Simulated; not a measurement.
**Run report: Ge$_{17}$S$_{31}$ (charge −1), single-point calculation (part 1 of 2)**

The run: single-point calculation of Ge$_{17}$S$_{31}$ (defect cell, 48 atoms in the cell, total charge −1). Method and program: DFT, PBE, dispersion d3bj, plane waves, PAW, spin-polarised.

The structure derives from a Materials Project entry.

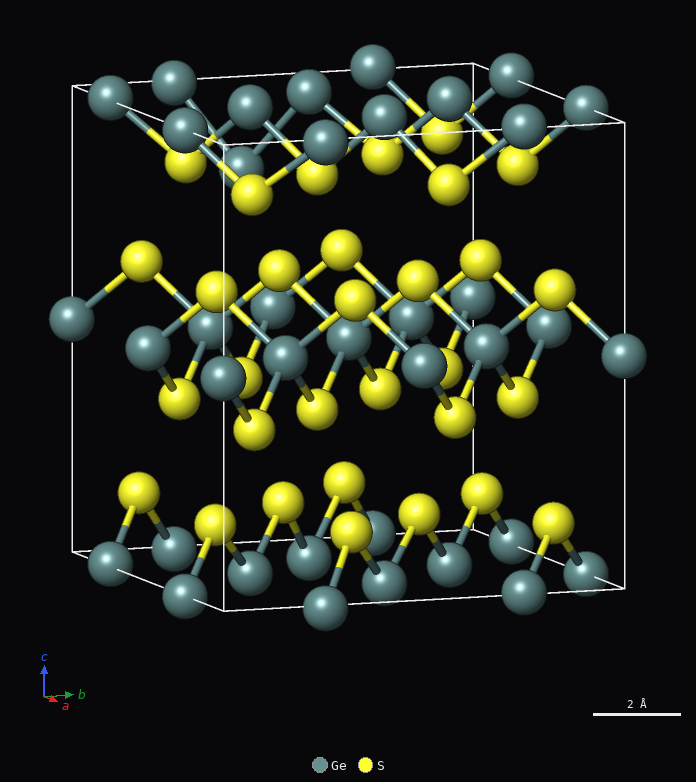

**Figure 1.** The structure (ball-and-stick view of the cell of the calculation, seen slightly off an axis). Near neighbours in the crystal (not all of them lie inside the picture): Ge has 4 S at 2.19 to 2.29 Å; Ge has 1 Ge at 2.54 Å and 3 S at 2.28 to 2.30 Å; Ge has 2 Ge at 2.54 Å; S has 2 Ge at 2.19 to 2.30 Å.

### The input
```yaml
crystal:
  lattice:
    - [6.9715923952, -6.9715923952, 0.0]
    - [6.9715923952, 6.9715923952, 0.0]
    - [0.0, 0.0, 10.8432918914]
  atoms:
    - { symbol: Ge, position: [0.2500968662, 0.2499031338, 0.5021736605] }
    - { symbol: Ge, position: [0.7490899166, 0.2491017054, 0.4992727864] }
    - { symbol: Ge, position: [0.5009100834, 0.5008982946, 0.4992727864] }
    - { symbol: Ge, position: [0.2508982946, 0.7509100834, 0.4992727864] }
    - { symbol: Ge, position: [-9.68662e-05, 0.5000968662, 0.5021736605] }
    - { symbol: Ge, position: [0.7503076501, 0.7496923499, 0.500392048] }
    - { symbol: Ge, position: [0.4996923499, 0.0003076501, 0.500392048] }
    - { symbol: Ge, position: [-0.0008982946, -0.0009100834, 0.4992727864] }
    - { symbol: Ge, position: [0.0028000521, 0.2528000521, -0.005779045], spin: 0.333 }
    - { symbol: Ge, position: [0.4971467984, 0.2557886669, 0.0048902607] }
    - { symbol: Ge, position: [0.2471999479, 0.4971999479, -0.005779045], spin: 0.333 }
    - { symbol: Ge, position: [0.0057886669, 0.7471467984, 0.0048902607] }
    - { symbol: Ge, position: [0.7528532016, 0.4942113331, 0.0048902607] }
    - { symbol: Ge, position: [0.5013986867, 0.7513986867, -0.0001604768] }
    - { symbol: Ge, position: [0.2442113331, 0.0028532016, 0.0048902607] }
    - { symbol: Ge, position: [0.7486013133, -0.0013986867, -0.0001604768] }
    - { symbol: Ge, position: [0.125, 0.375, 0.8200336677], spin: 0.333 }
    - { symbol: S, position: [0.625, 0.375, 0.8715927414] }
    - { symbol: S, position: [0.3800772781, 0.6300772781, 0.8710987485] }
    - { symbol: S, position: [0.125, 0.875, 0.8715927414] }
    - { symbol: S, position: [0.901242711, 0.598757289, 0.8731743829] }
    - { symbol: S, position: [0.625, 0.875, 0.8679300015] }
    - { symbol: S, position: [0.348757289, 0.151242711, 0.8731743829] }
    - { symbol: S, position: [0.8699227219, 0.1199227219, 0.8710987485] }
    - { symbol: S, position: [0.8739730808, 0.1239730808, 0.3670012083] }
    - { symbol: S, position: [0.3740131896, 0.1259868104, 0.3695922651] }
    - { symbol: S, position: [0.125, 0.375, 0.3711032529] }
    - { symbol: S, position: [0.8759868104, 0.6240131896, 0.3695922651] }
    - { symbol: S, position: [0.625, 0.375, 0.3669658145] }
    - { symbol: S, position: [0.3760269192, 0.6260269192, 0.3670012083] }
    - { symbol: S, position: [0.125, 0.875, 0.3669658145] }
    - { symbol: S, position: [0.625, 0.875, 0.368925325] }
    - { symbol: S, position: [0.1250916433, 0.1256211219, 0.6330478098] }
    - { symbol: S, position: [0.6232809782, 0.1247634429, 0.6312612733] }
    - { symbol: S, position: [0.3743788781, 0.3749083567, 0.6330478098] }
    - { symbol: S, position: [0.1249083567, 0.6243788781, 0.6330478098] }
    - { symbol: S, position: [0.8756211219, 0.3750916433, 0.6330478098] }
    - { symbol: S, position: [0.6267190218, 0.6252365571, 0.6312612733] }
    - { symbol: S, position: [0.3752365571, 0.8767190218, 0.6312612733] }
    - { symbol: S, position: [0.8747634429, 0.8732809782, 0.6312612733] }
    - { symbol: S, position: [0.8720917027, 0.3667598868, 0.135610435] }
    - { symbol: S, position: [0.3779082973, 0.3832401132, 0.135610435] }
    - { symbol: S, position: [0.1332401132, 0.6279082973, 0.135610435] }
    - { symbol: S, position: [0.8722671706, 0.8707549567, 0.1308936992] }
    - { symbol: S, position: [0.6292450433, 0.6277328294, 0.1308936992] }
    - { symbol: S, position: [0.3777328294, 0.8792450433, 0.1308936992] }
    - { symbol: S, position: [0.1167598868, 0.1220917027, 0.135610435] }
    - { symbol: S, position: [0.6207549567, 0.1222671706, 0.1308936992] }
  host:
    lattice:
      - [3.4857961976, 0.0, 0.0]
      - [0.0, 3.4857961976, 0.0]
      - [0.0, 0.0, 10.8432918914]
    atoms:
      - { symbol: Ge, position: [0.0, 0.0, 0.5] }
      - { symbol: Ge, position: [0.5, 0.5, 0.0] }
      - { symbol: S, position: [0.0, 0.5, 0.8686580739] }
      - { symbol: S, position: [0.0, 0.5, 0.3686580739] }
      - { symbol: S, position: [0.5, 0.0, 0.6313419261] }
      - { symbol: S, position: [0.5, 0.0, 0.1313419261] }
total_charge: -1
basis:
  xc_grid: 2
kpoints:
  mp_grid: { grid: [1, 1, 1], shift: [0.5, 0.5, 0.5] }
hamiltonian:
  xc: pbe
  dispersion: d3bj
scf:
  occupations: { method: cold, width: 0.3 }
output:
  forces: true
  eigenvalues: true
magnetization:
  spin_polarized: true
accuracy: low
```

Run as:
```bash
dft run input.yaml --threads 4 --pin off --max-ram 6144MiB --backend cpu --events-out ev --progress --plain --runs-dir out
```

### The program's output
```
Engine: dft, aarch64-unknown-linux-gnu
Pseudopotentials: kind: paw
Pseudopotential: Ge, paw, valence charge 14, recommended cutoff 420 eV (normal), Ge.paw
Pseudopotential: S, paw, valence charge 6, recommended cutoff 420 eV (normal), S.paw
Functional definition: PBE
  parameter kappa = 0.804
  parameter beta = 0.06672455060314922
  exchange = pbe_x(kappa = kappa, mu = beta*pi^2/3)
  correlation = pbe_c(beta = beta)
Crystal: 48 atoms, lattice volume = 1054.035 Å³
Basis set: ecut = 420 eV, 20633 PW (Γ), exchange–correlation on 144×144×150 points (8 copies of the dense FFT grid, shifted against one another)
Bands: 261, of which v1, the nominal top of the filled ones, is band 213 counted from 1 (212 counted from 0)
Symmetry: 4 space group operations
Space group: Cmm2 (ITA 35), of the structure as read, at distance tolerance 1.0e-4 Å
Magnetic group: BNS 35.165 (UNI 263), of the structure as read, at distance tolerance 1.0e-4 Å
k-points: 1
Non-local potential: Ge, projectors of the file, l = 0: 2, l = 1: 2, l = 2: 3, l = 3: 1
Non-local potential: S, projectors of the file, l = 0: 2, l = 1: 2, l = 2: 2
PAW form: soft (Blöchl's): semilocal exchange-correlation on the pseudo side does not see the compensation charge
PAW one-centre angular grid: Ge, 590 points (default); XC on 64 Gauss nodes
PAW one-centre angular grid: S, 110 points (default); XC on 64 Gauss nodes
Initial density: superposition of atomic densities (chi_scale 0.1, normalization cell)
Starting moments: Σ|m| = 0.999 μB on 3 of 48 sites
Initial wavefunctions: pseudopotential atomic-orbital guess
Functional: x = pbe(κ = 0.804, μ = 0.2195149727645171), c = pbe(β = 0.06672455060314922)
SCF iter   1: F=—  HF=-101003.241226 eV  |F-HF|=—  |Δ(HF+E_count)|=         —  Δρ=2.42e-2 (↑2.42e-2 ↓2.35e-2)  dr2=2.92e1  dr2_m=6.49e-1  M=0.036 μB ∫|m|=0.094 μB  β_m=0.30  ethr=3.10e-3  ⟨swp⟩=5.0  Hψ=1962  notcnv=0
preconditioner: auto → Resta (q_TF=auto, 2.345 Å⁻¹)  ε∞=3.0  [insulator: Δε(μ)=1.727 eV  Ē_g=16.518 eV  σ=0.300 eV  W_gap=0.72  n_scr=236 (ndim 8)  ℏωp=23.6 eV  f_vac=0.000  D(μ)=8.07/eV (n_scr^D=28)  ε∞_Penn≈3.0]
spin=Collinear: Resta preconditioning applied to the charge; magnetization (m = ρ↑ − ρ↓) channel mixes plain (no charge-response kernel on spin).
SCF iter   2: F=—  HF=-100997.484616 eV  |F-HF|=—  |Δ(HF+E_count)|=    5.76e0  S|Δr|=    0.00e0  Δρ=1.60e-2 (↑1.60e-2 ↓1.57e-2)  dr2=1.01e1  dr2_m=3.21e-1  M=0.031 μB ∫|m|=0.080 μB  β_m=0.30  ethr=3.10e-3  ⟨swp⟩=3.0  Hψ=868  notcnv=0  defer=48
SCF iter   3: F=—  HF=-100995.216235 eV  |F-HF|=—  |Δ(HF+E_count)|=    2.27e0  S|Δr|=    0.00e0  Δρ=7.17e-3 (↑6.86e-3 ↓7.17e-3)  dr2=1.05e0  dr2_m=1.59e-1  M=0.026 μB ∫|m|=0.067 μB  β_m=0.30  ethr=2.39e-3  ⟨swp⟩=2.0  Hψ=746  notcnv=0  defer=48
SCF iter   4: F=—  HF=-100995.181644 eV  |F-HF|=—  |Δ(HF+E_count)|=   3.46e-2  S|Δr|=    0.00e0  Δρ=3.42e-3 (↑3.42e-3 ↓3.34e-3)  dr2=1.13e-1  dr2_m=7.93e-2  M=0.019 μB ∫|m|=0.052 μB  β_m=0.30  ethr=2.48e-4  ⟨swp⟩=3.0  Hψ=1028  notcnv=0  defer=48
SCF iter   5: F=—  HF=-100995.207337 eV  |F-HF|=—  |Δ(HF+E_count)|=   2.57e-2  S|Δr|=    0.00e0  Δρ=2.18e-3 (↑2.14e-3 ↓2.18e-3)  dr2=2.19e-2  dr2_m=3.94e-2  M=0.016 μB ∫|m|=0.041 μB  β_m=0.30  ethr=2.65e-5  ⟨swp⟩=3.0  Hψ=955  notcnv=0  defer=48
SCF iter   6: F=—  HF=-100995.214548 eV  |F-HF|=—  |Δ(HF+E_count)|=   7.21e-3  S|Δr|=    0.00e0  Δρ=1.50e-3 (↑1.45e-3 ↓1.50e-3)  dr2=6.11e-3  dr2_m=1.95e-2  M=0.013 μB ∫|m|=0.033 μB  β_m=0.30  ethr=5.15e-6  ⟨swp⟩=3.0  Hψ=1060  notcnv=0  defer=48
SCF iter   7: F=—  HF=-100995.220640 eV  |F-HF|=—  |Δ(HF+E_count)|=   6.09e-3  S|Δr|=    0.00e0  Δρ=1.04e-3 (↑9.99e-4 ↓1.04e-3)  dr2=1.31e-3  dr2_m=9.71e-3  M=0.010 μB ∫|m|=0.027 μB  β_m=0.30  ethr=1.44e-6  ⟨swp⟩=3.0  Hψ=1082  notcnv=0  defer=48
Mixer restart at iter 7: flushing history
spin-set hold released at iteration 7 (site moments contracting): the magnetisation degrees of freedom join the quasi-Newton model from the next iteration; the mixer history was flushed
SCF iter   8: F=—  HF=-100995.221482 eV  |F-HF|=—  |Δ(HF+E_count)|=   8.42e-4  S|Δr|=    0.00e0  Δρ=7.30e-4 (↑7.11e-4 ↓7.30e-4)  dr2=6.94e-4  dr2_m=4.82e-3  M=0.008 μB ∫|m|=0.022 μB  β_m=0.65  ethr=3.08e-7  ⟨swp⟩=2.0  Hψ=898  notcnv=0  defer=48
SCF iter   9: F=—  HF=-100995.223008 eV  |F-HF|=—  |Δ(HF+E_count)|=   1.53e-3  S|Δr|=    0.00e0  Δρ=4.03e-5 (↑3.45e-5 ↓4.03e-5)  dr2=6.71e-5  dr2_m=2.10e-6  M=0.002 μB ∫|m|=0.006 μB  β_m=0.58  ethr=1.63e-7  ⟨swp⟩=2.0  Hψ=760  notcnv=0  defer=48
SCF iter  10: F=—  HF=-100995.223006 eV  |F-HF|=—  |Δ(HF+E_count)|=   1.72e-6  S|Δr|=    0.00e0  Δρ=2.06e-5 (↑1.95e-5 ↓2.06e-5)  dr2=1.62e-5  dr2_m=8.51e-7  M=0.002 μB ∫|m|=0.004 μB  β_m=0.79  ethr=1.58e-8  ⟨swp⟩=2.0  Hψ=948  notcnv=0  defer=48
SCF iter  11: F=—  HF=-100995.223044 eV  |F-HF|=—  |Δ(HF+E_count)|=   3.79e-5  S|Δr|=    0.00e0  Δρ=7.01e-6 (↑6.31e-6 ↓7.01e-6)  dr2=2.89e-6  dr2_m=7.57e-8  M=0.001 μB ∫|m|=0.002 μB  β_m=0.90  ethr=3.81e-9  ⟨swp⟩=2.0  Hψ=736  notcnv=0  defer=48
SCF iter  12: F=—  HF=-100995.223049 eV  |F-HF|=—  |Δ(HF+E_count)|=   5.00e-6  S|Δr|=    0.00e0  Δρ=3.63e-6 (↑3.63e-6 ↓3.46e-6)  dr2=3.62e-6  dr2_m=2.87e-9  M=0.000 μB ∫|m|=0.000 μB  β_m=0.90  ethr=6.79e-10  ⟨swp⟩=2.0  Hψ=743  notcnv=0  defer=48
SCF iter  13: F=—  HF=-100995.223049 eV  |F-HF|=—  |Δ(HF+E_count)|=   3.56e-7  S|Δr|=    0.00e0  Δρ=8.08e-7 (↑8.08e-7 ↓7.76e-7)  dr2=7.47e-8  dr2_m=9.68e-10  M=0.000 μB ∫|m|=0.000 μB  β_m=0.85  ethr=2.35e-11  ⟨swp⟩=10.0  Hψ=2609  notcnv=0
SCF iter  14: F=-100995.223049 eV  HF=-100995.223049 eV  |F-HF|=2.01e-9  |Δ(HF+E_count)|=   3.89e-9  S|Δr|=    0.00e0  Δρ=2.50e-7 (↑2.50e-7 ↓2.49e-7)  dr2=2.25e-9  dr2_m=2.72e-10  M=0.000 μB ∫|m|=0.000 μB  ethr=1.76e-11  ⟨swp⟩=3.0  Hψ=1148  notcnv=0
WARN: the starting moments were not kept: the SCF closed with an absolute magnetisation of 1.0e-4 μB, where they sum to 0.999 μB in size (3 sites). That is at most 0.1 of that sum. Measured as dr2_m measures the in/out step, that magnetisation stands 1.4e-10 eV from none, at or under the dr2_threshold of 1.0e-7 eV: it is no larger than a step whose dr2_m would equal this threshold. The system may hold no moment; this SCF shows only that its start led to no more than that. To try another start: raise the starting moments (crystal.atoms[].spin, magnetization.per_species, magnetization.initial_magnetization, or on a non-collinear deck that types none of these the spinor_matrix: blocks that start its atoms; where the total moment is fixed, keep their sum and leave initial_magnetization as it is; typed ones take the place of any that the run laid by itself, positive ones on a crystal's lanthanoids without a Hubbard term where scf.initial_density.shell_occupations: [] is typed) or, if the notice of its spin-set hold's release reads "site moments contracting" or "site moments show no strong build", lengthen the hold (scf.mixing.spin_hold: { on: { confirm: 4 } }). Each may lead to a state that holds a moment. A second SCF, from the converged charge density, with the starting moments and any scf.initial_density.shell_occupations laid on it anew, would have followed, and was not run: the deck does not ask for one (magnetization.retry_lost_moments is false, the default). To let it run, set magnetization.retry_lost_moments: true and run the deck again, where that key's refused combinations let it; where memory then withholds it, that run's warning says so.
SCF 1 converged in 14 iterations: F = -100995.223049 eV  dr2 = 2.25e-9
  greatest PAW one-centre occupation: 0.998 electrons in one spin orbital (limit 2), on the Ge atom at site 15 (counted from 0), in its partial waves of l = 2
```

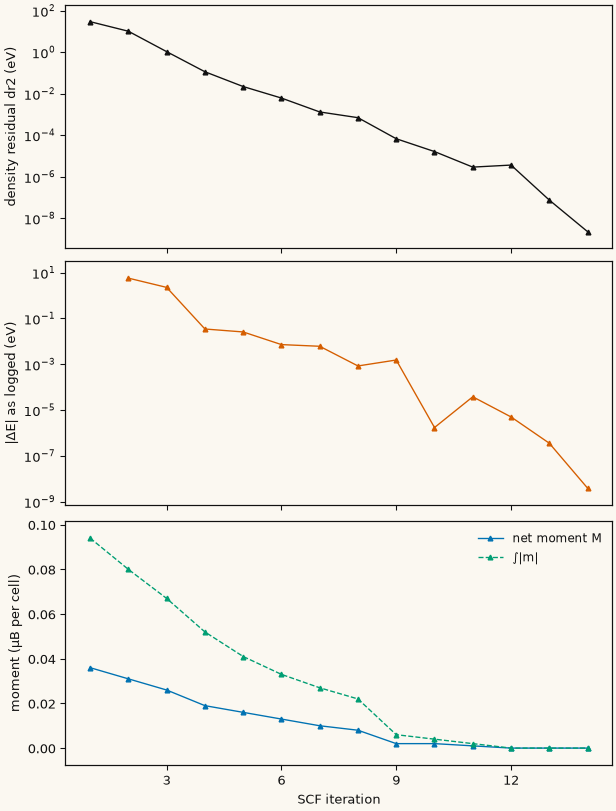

**Figure 2.** Convergence of the self-consistent field: density residual dr2, size of the energy change and magnetic moment against the SCF iteration. The residual falls almost steadily, with no more than small rises. The net moment stays at 0.0 μB per cell, and ∫|m| falls to zero.

```
this state was not tested for a lower state beside it, because cold or Methfessel-Paxton smearing, or corrected tetrahedra, fill the levels in a way that the test cannot read (fill_not_monotonic; see scf.lower_state_search)
SCF converged after 14 iterations
Magnetization: 0.0001 μB (212.5000 up, 212.5000 down)
Absolute magnetization: 0.0001 μB (∫|ρ↑−ρ↓|, with the PAW one-centre terms)
Spin contamination: 0.0000 ħ² per cell (⟨S²⟩ above its minimum at these occupations)
```

The run behind this (48 atoms in its input) needed 38 s (wall time) on 4 threads of Arm Neoverse N1, with a peak memory of 2.6 GiB. The machine was shared with other jobs. The program was a development build.
